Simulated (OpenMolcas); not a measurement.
**Multiconfigurational calculation for Fe²⁺**

System: Fe²⁺, among 6 point charges of −1.2 e at 2.12 Å, trigonal prism (D3h), axial distortion 1.07, whose field is part of the energies.
Method: state-averaged SS-CASPT2, IPEA shift 0.25, imaginary shift 0.1 hartree, closed shells 3s 3p correlated, active space 6 electrons in the shell 3d, basis ANO-RCC-VDZP, DKH2 scalar Hamiltonian, spin-orbit coupling by RASSI with atomic mean-field integrals (OpenMolcas).

**The input**
```
&GATEWAY
Coord
1

Fe 0.0 0.0 0.0
Basis=ANO-RCC-VDZP
Group=NoSym
NoMove
AngMom=0.0 0.0 0.0
AMFI
XField
6 Angstrom 0
1.682742 0.000000 1.289488 -1.200000
-0.841371 1.457297 1.289488 -1.200000
-0.841371 -1.457297 1.289488 -1.200000
1.682742 0.000000 -1.289488 -1.200000
-0.841371 1.457297 -1.289488 -1.200000
-0.841371 -1.457297 -1.289488 -1.200000
&SEWARD
&RASSCF
FileOrb=start.orb
Symmetry=1
Spin=5
nActEl=6 0 0
Inactive=9
Ras2=5
CIRoot=5 5 1
SDav=5
CIMx=300
Iter=120 100
PrWF=0.3
OrbListing=Nothing
MaxOrb=0
>>> COPY $Project.JobIph JOB001
&RASSCF
FileOrb=start.orb
Symmetry=1
Spin=3
nActEl=6 0 0
Inactive=9
Ras2=5
CIRoot=45 45 1
SDav=45
CIMx=300
Iter=120 100
PrWF=0.3
OrbListing=Nothing
MaxOrb=0
>>> COPY $Project.JobIph JOB002
&RASSCF
FileOrb=start.orb
Symmetry=1
Spin=1
nActEl=6 0 0
Inactive=9
Ras2=5
CIRoot=50 50 1
SDav=50
CIMx=300
Iter=120 100
PrWF=0.3
OrbListing=Nothing
MaxOrb=0
>>> COPY $Project.JobIph JOB003
&RASSI
NrOfJobIphs=3 5 45 50
1 2 3 4 5
1 2 3 4 5 6 7 8 9 10 11 12 13 14 15 16 17 18 19 20 21 22 23 24 25 26 27
28 29 30 31 32 33 34 35 36 37 38 39 40 41 42 43 44 45
1 2 3 4 5 6 7 8 9 10 11 12 13 14 15 16 17 18 19 20 21 22 23 24 25 26 27
28 29 30 31 32 33 34 35 36 37 38 39 40 41 42 43 44 45 46 47 48 49 50
IphNames
JOB001
JOB002
JOB003
EJob
SpinOrbit
DIPRint=1.0
SOCoupling=1000.0
Subsets=2
Property=9
'ANGMOM' 1 'ANGMOM' 2 'ANGMOM' 3 'MLTPL  1' 1 'MLTPL  1' 2 'MLTPL  1' 3
'AMFI' 1 'AMFI' 2 'AMFI' 3
SOProperty=3
'ANGMOM' 1 'ANGMOM' 2 'ANGMOM' 3
>>> COPY JOB001 $Project.JobIph
&CASPT2
Multistate=5 1 2 3 4 5
NoMult
Frozen=5
IPEA=0.25
Imaginary=0.1
MaxIter=60
WThr=0.0 0.3 0.05
PrWF=0.5
NoMix
>>> COPY JOB002 $Project.JobIph
&CASPT2
Multistate=45 1 2 3 4 5 6 7 8 9 10 11 12 13 14 15 16 17 18 19 20 21 22
23 24 25 26 27 28 29 30 31 32 33 34 35 36 37 38 39 40 41 42 43 44 45
NoMult
Frozen=5
IPEA=0.25
Imaginary=0.1
MaxIter=60
WThr=0.0 0.3 0.05
PrWF=0.5
NoMix
>>> COPY JOB003 $Project.JobIph
&CASPT2
Multistate=50 1 2 3 4 5 6 7 8 9 10 11 12 13 14 15 16 17 18 19 20 21 22
23 24 25 26 27 28 29 30 31 32 33 34 35 36 37 38 39 40 41 42 43 44 45 46
47 48 49 50
NoMult
Frozen=5
IPEA=0.25
Imaginary=0.1
MaxIter=60
WThr=0.0 0.3 0.05
PrWF=0.5
NoMix
```

The file start.orb holds starting orbitals from an earlier step. A driver script formed the levels outside the program, from RASSI's spin-orbit matrix and the CASPT2 energies (for multi-state variants, the effective Hamiltonian), averaged over the components of each term or state. The log and the time are those of the CASPT2 step.

Hardware: 1 thread of Arm Neoverse V2, 24 GiB of memory available, shared host.

Run as:
```bash
OMP_NUM_THREADS=1 MOLCAS_MEM=1689 MOLCAS_PROJECT=a pymolcas a.inp > a.log  # once for each step of the input, in one work folder
```

**Output (extracts)**
```
--- CASPT2 ---
Orbital specifications:
      -----------------------

      Symmetry species                           1
                                                 a
      Frozen orbitals                            5
      Inactive orbitals                          4
      Active orbitals                            5
      Secondary orbitals                        20
      Deleted orbitals                           0
      Number of basis functions                 34
Type of calculation                        SS-CASPT2
      Fock operator                              state-specific
      IPEA shift                                 0.25
      Real shift                                 0.00
      Imaginary shift                            0.10
      The input orbitals will be transformed to quasi-canonical
Reference energy:       -1274.1195963944
      E2 (Non-variational):      -0.3387797138
      Shift correction:          -0.0001626736
      E2 (Variational):          -0.3389423874
      Total energy:           -1274.4585387818
      Residual norm:              0.0000002210
      Reference weight:           0.94128
      Contributions to the CASPT2 correlation energy
      Active & Virtual Only:         -0.1099073673
      One Inactive Excited:          -0.1572442731
      Two Inactive Excited:          -0.0716280733
Reference energy:       -1274.1195963943
      E2 (Non-variational):      -0.3381954600
      Shift correction:          -0.0001606108
      E2 (Variational):          -0.3383560708
      Total energy:           -1274.4579524650
      Residual norm:              0.0000002042
      Reference weight:           0.94154
      Contributions to the CASPT2 correlation energy
      Active & Virtual Only:         -0.1097194350
      One Inactive Excited:          -0.1570113727
      Two Inactive Excited:          -0.0714646522
::    CASPT2 Root  1     Total energy:  -1274.45853878
::    CASPT2 Root  2     Total energy:  -1274.45795247
::    CASPT2 Root  3     Total energy:  -1274.45584607
::    CASPT2 Root  4     Total energy:  -1274.44480891
::    CASPT2 Root  5     Total energy:  -1274.44480884
--- CASPT2 ---
Orbital specifications:
      -----------------------

      Symmetry species                           1
                                                 a
      Frozen orbitals                            5
      Inactive orbitals                          4
      Active orbitals                            5
      Secondary orbitals                        20
      Deleted orbitals                           0
      Number of basis functions                 34
Type of calculation                        SS-CASPT2
      Fock operator                              state-specific
      IPEA shift                                 0.25
      Real shift                                 0.00
      Imaginary shift                            0.10
      The input orbitals will be transformed to quasi-canonical
Reference energy:       -1274.0202747538
      E2 (Non-variational):      -0.3439791138
      Shift correction:          -0.0001581624
      E2 (Variational):          -0.3441372762
      Total energy:           -1274.3644120300
      Residual norm:              0.0000004429
      Reference weight:           0.94072
      Contributions to the CASPT2 correlation energy
      Active & Virtual Only:         -0.1100940147
      One Inactive Excited:          -0.1665550152
      Two Inactive Excited:          -0.0673300838
Reference energy:       -1274.0202161585
      E2 (Non-variational):      -0.3440230184
      Shift correction:          -0.0001597089
      E2 (Variational):          -0.3441827273
      Total energy:           -1274.3643988858
      Residual norm:              0.0000004435
      Reference weight:           0.94065
      Contributions to the CASPT2 correlation energy
      Active & Virtual Only:         -0.1101401798
      One Inactive Excited:          -0.1665554067
      Two Inactive Excited:          -0.0673274319
::    CASPT2 Root  1     Total energy:  -1274.36441203
::    CASPT2 Root  2     Total energy:  -1274.36439889
::    CASPT2 Root  3     Total energy:  -1274.36312986
::    CASPT2 Root  4     Total energy:  -1274.36305367
::    CASPT2 Root  5     Total energy:  -1274.36121883
::    CASPT2 Root  6     Total energy:  -1274.36117383
::    CASPT2 Root  7     Total energy:  -1274.36421529
::    CASPT2 Root  8     Total energy:  -1274.36421552
::    CASPT2 Root  9     Total energy:  -1274.36120451
::    CASPT2 Root 10     Total energy:  -1274.35311039
::    CASPT2 Root 11     Total energy:  -1274.35311063
::    CASPT2 Root 12     Total energy:  -1274.36491213
::    CASPT2 Root 13     Total energy:  -1274.36051377
::    CASPT2 Root 14     Total energy:  -1274.36051764
::    CASPT2 Root 15     Total energy:  -1274.35638658
::    CASPT2 Root 16     Total energy:  -1274.35648277
::    CASPT2 Root 17     Total energy:  -1274.35005009
::    CASPT2 Root 18     Total energy:  -1274.35004661
::    CASPT2 Root 19     Total energy:  -1274.35052521
::    CASPT2 Root 20     Total energy:  -1274.35052372
::    CASPT2 Root 21     Total energy:  -1274.33843630
::    CASPT2 Root 22     Total energy:  -1274.34174300
::    CASPT2 Root 23     Total energy:  -1274.34169397
::    CASPT2 Root 24     Total energy:  -1274.34067367
::    CASPT2 Root 25     Total energy:  -1274.33736218
::    CASPT2 Root 26     Total energy:  -1274.33736414
::    CASPT2 Root 27     Total energy:  -1274.33437260
::    CASPT2 Root 28     Total energy:  -1274.33437882
::    CASPT2 Root 29     Total energy:  -1274.33166546
::    CASPT2 Root 30     Total energy:  -1274.33167149
--- CASPT2 ---
Orbital specifications:
      -----------------------

      Symmetry species                           1
                                                 a
      Frozen orbitals                            5
      Inactive orbitals                          4
      Active orbitals                            5
      Secondary orbitals                        20
      Deleted orbitals                           0
      Number of basis functions                 34
Type of calculation                        SS-CASPT2
      Fock operator                              state-specific
      IPEA shift                                 0.25
      Real shift                                 0.00
      Imaginary shift                            0.10
      The input orbitals will be transformed to quasi-canonical
Reference energy:       -1273.9725287291
      E2 (Non-variational):      -0.3462656637
      Shift correction:          -0.0001841897
      E2 (Variational):          -0.3464498534
      Total energy:           -1274.3189785825
      Residual norm:              0.0000001660
      Reference weight:           0.93947
      Contributions to the CASPT2 correlation energy
      Active & Virtual Only:         -0.1106031094
      One Inactive Excited:          -0.1710083309
      Two Inactive Excited:          -0.0646542235
Reference energy:       -1273.9708571452
      E2 (Non-variational):      -0.3465697274
      Shift correction:          -0.0001677598
      E2 (Variational):          -0.3467374872
      Total energy:           -1274.3175946325
      Residual norm:              0.0000002850
      Reference weight:           0.93960
      Contributions to the CASPT2 correlation energy
      Active & Virtual Only:         -0.1102448806
      One Inactive Excited:          -0.1719630122
      Two Inactive Excited:          -0.0643618346
::    CASPT2 Root  1     Total energy:  -1274.31897858
::    CASPT2 Root  2     Total energy:  -1274.31759463
::    CASPT2 Root  3     Total energy:  -1274.31760435
::    CASPT2 Root  4     Total energy:  -1274.31839146
::    CASPT2 Root  5     Total energy:  -1274.31838899
::    CASPT2 Root  6     Total energy:  -1274.31346578
::    CASPT2 Root  7     Total energy:  -1274.31347831
::    CASPT2 Root  8     Total energy:  -1274.31408237
::    CASPT2 Root  9     Total energy:  -1274.31421537
::    CASPT2 Root 10     Total energy:  -1274.31501605
::    CASPT2 Root 11     Total energy:  -1274.31498498
::    CASPT2 Root 12     Total energy:  -1274.30550610
::    CASPT2 Root 13     Total energy:  -1274.30550671
::    CASPT2 Root 14     Total energy:  -1274.31094002
::    CASPT2 Root 15     Total energy:  -1274.31085551
::    CASPT2 Root 16     Total energy:  -1274.30768698
::    CASPT2 Root 17     Total energy:  -1274.30760940
::    CASPT2 Root 18     Total energy:  -1274.30482121
::    CASPT2 Root 19     Total energy:  -1274.30482439
::    CASPT2 Root 20     Total energy:  -1274.30592687
::    CASPT2 Root 21     Total energy:  -1274.28985134
::    CASPT2 Root 22     Total energy:  -1274.28977439
::    CASPT2 Root 23     Total energy:  -1274.29286047
::    CASPT2 Root 24     Total energy:  -1274.29283113
::    CASPT2 Root 25     Total energy:  -1274.28559450
::    CASPT2 Root 26     Total energy:  -1274.28568751
::    CASPT2 Root 27     Total energy:  -1274.28107132
::    CASPT2 Root 28     Total energy:  -1274.28107057
::    CASPT2 Root 29     Total energy:  -1274.25674682
::    CASPT2 Root 30     Total energy:  -1274.25396532
```

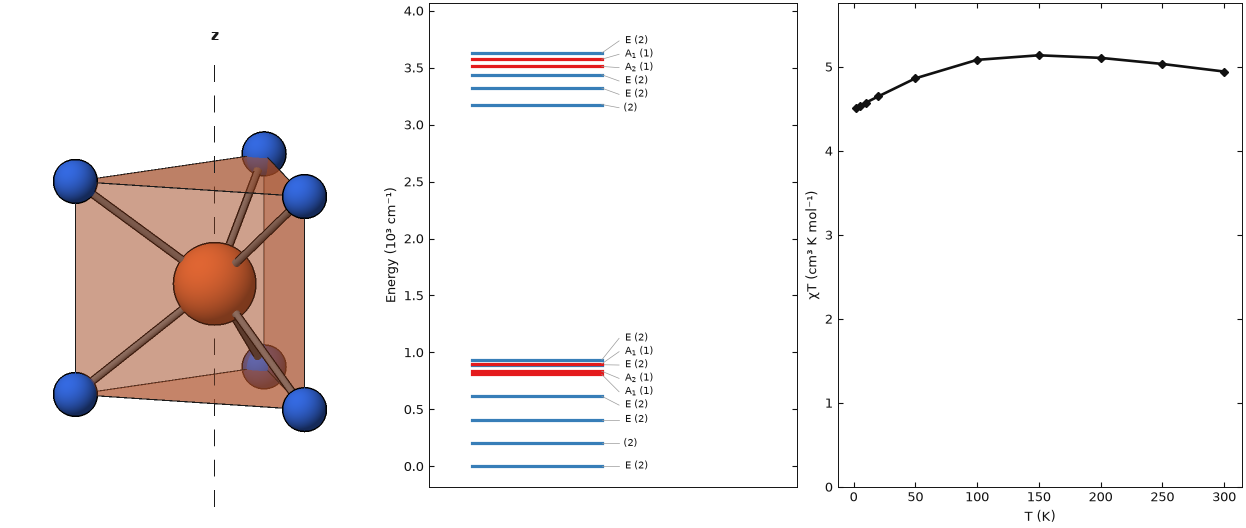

**Figure 1.** Fe²⁺ (3d⁶) among 6 point charges of −1.2 e at 2.12 Å, arranged as: trigonal prism (D3h), axial distortion 1.07, with its levels and susceptibility. Labels give the representation in O, Td, D4 or D3 as the site allows (double group for half-integer spin) where it could be assigned and, in brackets, the degeneracy; spin-free states, where drawn, share the zero of the spin-orbit levels. Powder susceptibility by Van Vleck's formula. The ground level is E, doubly degenerate, 100 % from states of spin multiplicity 5. Its principal g values are 0.00, 0.00 and 12.00, easy-axis. The next level lies at 203 cm⁻¹. χT is 4.51 cm³ K mol⁻¹ at 2 K and 4.94 at 300 K, an effective moment of 6.29 μB.

**Summary**

```tsv
quantity	value
outcome	converged
energy of the lowest spin-free term	−1274.45825 hartree
energy of the lowest spin-orbit level	−1274.46033 hartree
CASPT2 correlation energy	−0.3386 hartree
largest spread among components of a term	128.7 cm⁻¹
lowest reference weight	0.929
wall time	8.1 s
peak memory	0.35 GiB
```

**Notes**

The components of ⁵E, which symmetry makes degenerate, are split by 129 cm⁻¹ in CASPT2. This is an artefact; the levels of such states rest on averages and are uncertain by about as much. To bear in mind: point charges lack covalency, field too small at true ligand charges; small active space favours high spin, ground spin may be wrong.
